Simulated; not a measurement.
## a VS$_{2}$ monolayer (space group of the slab cell P-3m1): the states at the Fermi level

```yaml
crystal:
  lattice:
    - [3.26967, 0.00000, 0.00000]
    - [-1.63483, 2.83161, 0.00000]
    - [0.00000, 0.00000, 15.84048]
  atoms:
    - { symbol: V, position: [0.00000, 0.00000, 0.50000] }
    - { symbol: S, position: [0.66667, 0.33333, 0.41034] }
    - { symbol: S, position: [0.33333, 0.66667, 0.58966] }
```

All numbers here come from DFT PBE, scalar-relativistic, plane waves, PAW; levels and slopes on a dense k mesh at the converged density. Collinear spin polarisation. The levels come from a k mesh of 54×54×1 points. Unrelaxed database geometry. The cell comes from a database of computed structures, not from a measurement.

### 1. The sheets

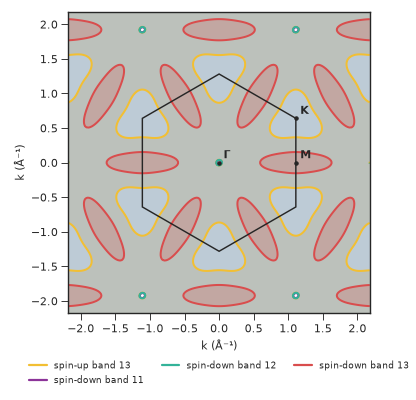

Fermi surface of this layer. Contours mark where each band crosses the level; filled states are shaded.

Describe the Fermi surface sheet by sheet.

Answer. Four bands cross the Fermi level.

Spin-up band 13: two hole closed contours centred at K (each 8.5 % of the zone) and one hole closed contour centred at Γ, no more than about three mesh steps wide (0.13 % of the zone), only 50 meV deep.
Spin-down band 11: one hole closed contour centred at Γ, no more than about three mesh steps wide (0.09 % of the zone).
Spin-down band 12: one hole pocket centred at Γ, no more than about three mesh steps wide (0.13 % of the zone).
Spin-down band 13: three electron closed contours centred at M (each 5.8 % of the zone).

How large is the density of states at the Fermi level?

Answer. The density of states at the Fermi level is 1.4 states/eV per primitive cell.

### 2. The two spins

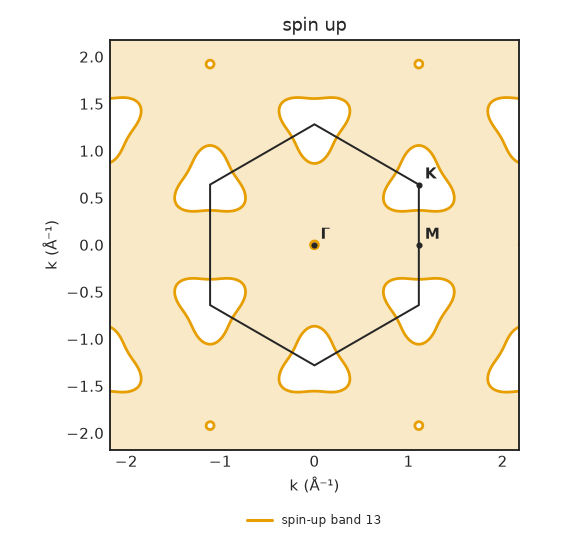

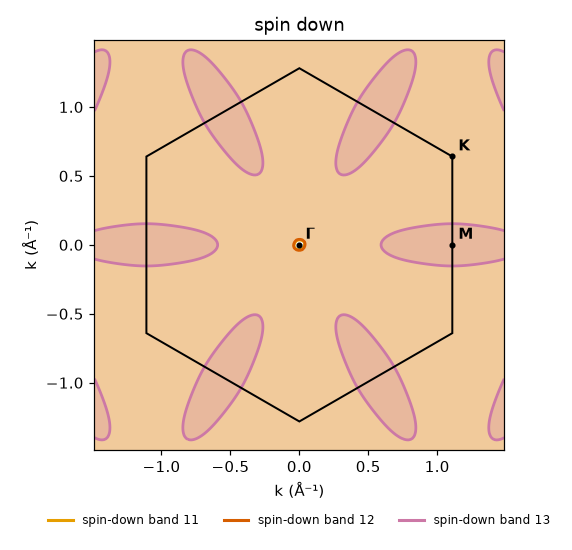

Spin-resolved Fermi surfaces of this layer; the net moment is 0.7 μB per cell, and spin up is the majority channel.

What is the spin polarisation of the states at the Fermi level?

Answer. Spin up has one and spin down three bands crossing, with 0.68 and 0.72 states/eV per cell, so (N↑ − N↓)/(N↑ + N↓) = −0.03.

### 3. Cuts and bands

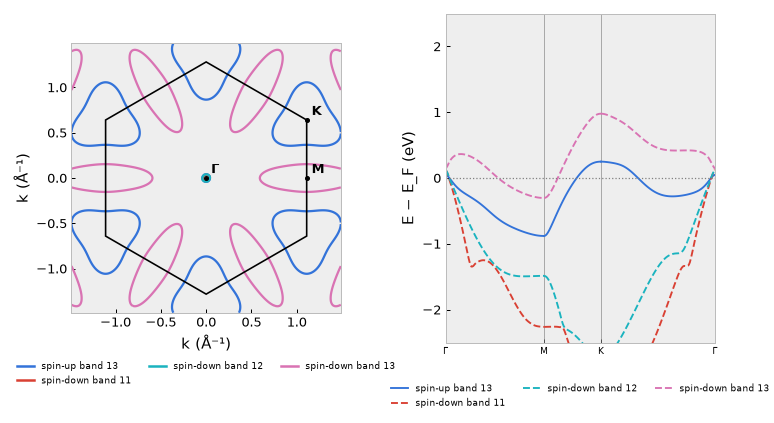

This layer: cut through the Fermi surface in the plane of the sheet, and the bands that cross the Fermi level.

For each band, read its level at the labelled points (eV from the Fermi level).

Answer.
| band | Γ | K | M |
| --- | --- | --- | --- |
| spin-up band 13 | +0.05 | +0.25 | −0.88 |
| spin-down band 11 | +0.12 | below | −2.26 |
| spin-down band 12 | +0.12 | below | −1.49 |
| spin-down band 13 | +0.14 | +0.98 | −0.30 |

Negative values are filled states; "above" and "below" lie outside the plotted window.

Without a Hubbard term a metal in such a compound can be an artefact; the real solid may be a magnetic insulator. The run ends with a net moment of 0.7 μB a cell, the order reached from its starting moments, not necessarily the lowest. Necks and pockets thinner than about two mesh steps aren't resolved, so separate pockets may in truth be joined.

The run (self-consistency and the dense mesh) took 46 s on 1 thread of AMD EPYC 9R14 (Zen 4), on a shared host, peak memory 0.99 GiB.
